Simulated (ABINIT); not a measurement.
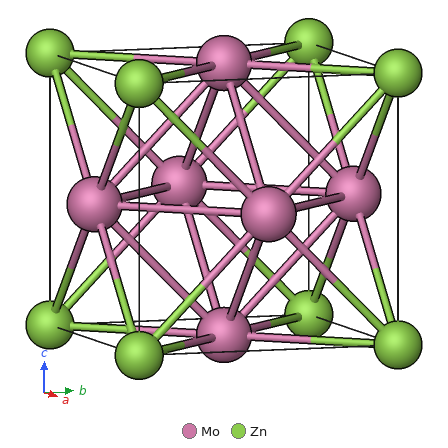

System: ZnMo₃, space group Pm-3m (No. 221). The picture shows the conventional cell.

Starting cell:
```cif
data_structure
_symmetry_space_group_name_H-M 'P 1'
_symmetry_Int_Tables_number 1
_cell_length_a 3.9432
_cell_length_b 3.9432
_cell_length_c 3.9432
_cell_angle_alpha 90.000
_cell_angle_beta 90.000
_cell_angle_gamma 90.000
_cell_volume 61.31
loop_
_atom_site_label
_atom_site_type_symbol
_atom_site_fract_x
_atom_site_fract_y
_atom_site_fract_z
_atom_site_occupancy
Mo1 Mo 0.50000 0.50000 0.00000 1
Mo2 Mo 0.50000 0.00000 0.50000 1
Mo3 Mo 0.00000 0.50000 0.50000 1
Zn1 Zn 0.00000 0.00000 0.00000 1
```

How it was computed, with ABINIT 10.8.3: plane-wave DFT, no spin polarisation; energies at scaled volumes of the given cell, shape and fractions fixed, counted from the fit's minimum, third-order Birch-Murnaghan fit. Level: PBE.

- k mesh: 7×7×7
- occupations: Fermi–Dirac
- smearing width: 0.05 eV
- potentials: JTH PAW PBE v2.0
- wave cutoff: 598.7 eV
- program settings: ecut fine grid 1197.3 eV

Describe the result: the energy and pressure against volume. The volume takes the values 14.41, 14.71, 15.02, 15.33, 15.63, 15.94, 16.25 Å³/atom.

A third-order Birch–Murnaghan fit gives V0 = 15.25 Å³/atom, B0 = 215 GPa and B′ = 4.1. The energy is 34.58 meV/atom at volume 14.41 Å³/atom and 39.16 meV/atom at 16.25 Å³/atom; the lowest computed point is at volume 15.33 Å³/atom (0.23 meV/atom), and no other minimum shows. The pressure falls from 13.61 GPa at volume 14.41 Å³/atom to −12.05 GPa at 16.25 Å³/atom, and changes sign near 15.24 Å³/atom.

```json
{"volume (Å³/atom)": "14.41", "energy (meV/atom)": "34.58", "pressure (GPa)": "13.61"}
{"volume (Å³/atom)": "14.71", "energy (meV/atom)": "13.59", "pressure (GPa)": "8.13"}
{"volume (Å³/atom)": "15.02", "energy (meV/atom)": "2.38", "pressure (GPa)": "3.25"}
{"volume (Å³/atom)": "15.33", "energy (meV/atom)": "0.23", "pressure (GPa)": "-1.20"}
{"volume (Å³/atom)": "15.63", "energy (meV/atom)": "6.17", "pressure (GPa)": "-5.22"}
{"volume (Å³/atom)": "15.94", "energy (meV/atom)": "19.40", "pressure (GPa)": "-8.81"}
{"volume (Å³/atom)": "16.25", "energy (meV/atom)": "39.16", "pressure (GPa)": "-12.05"}
```

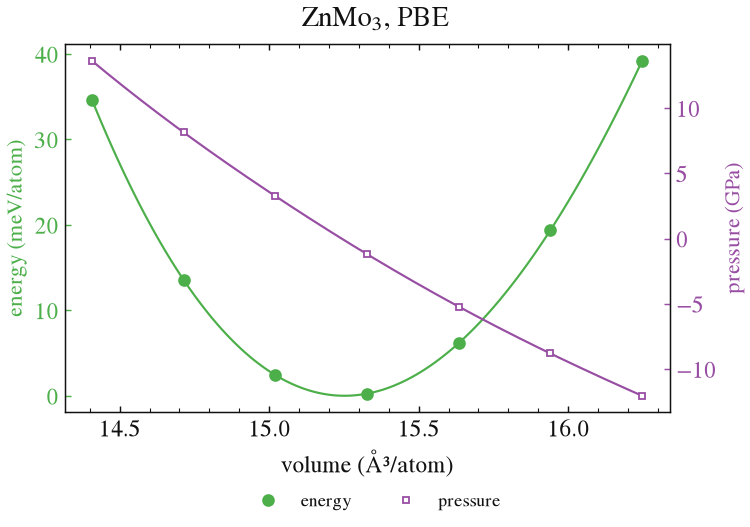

Caveats: pressures at fixed basis lie under the slope of the energies.

Cost: the PBE equation of state behind this (4 atoms in its input) took 8.1 min of wall time on one thread of Arm Neoverse V2. Command: `abinit run.abi > log 2>&1`. The host was shared with other jobs, which can slow a run.
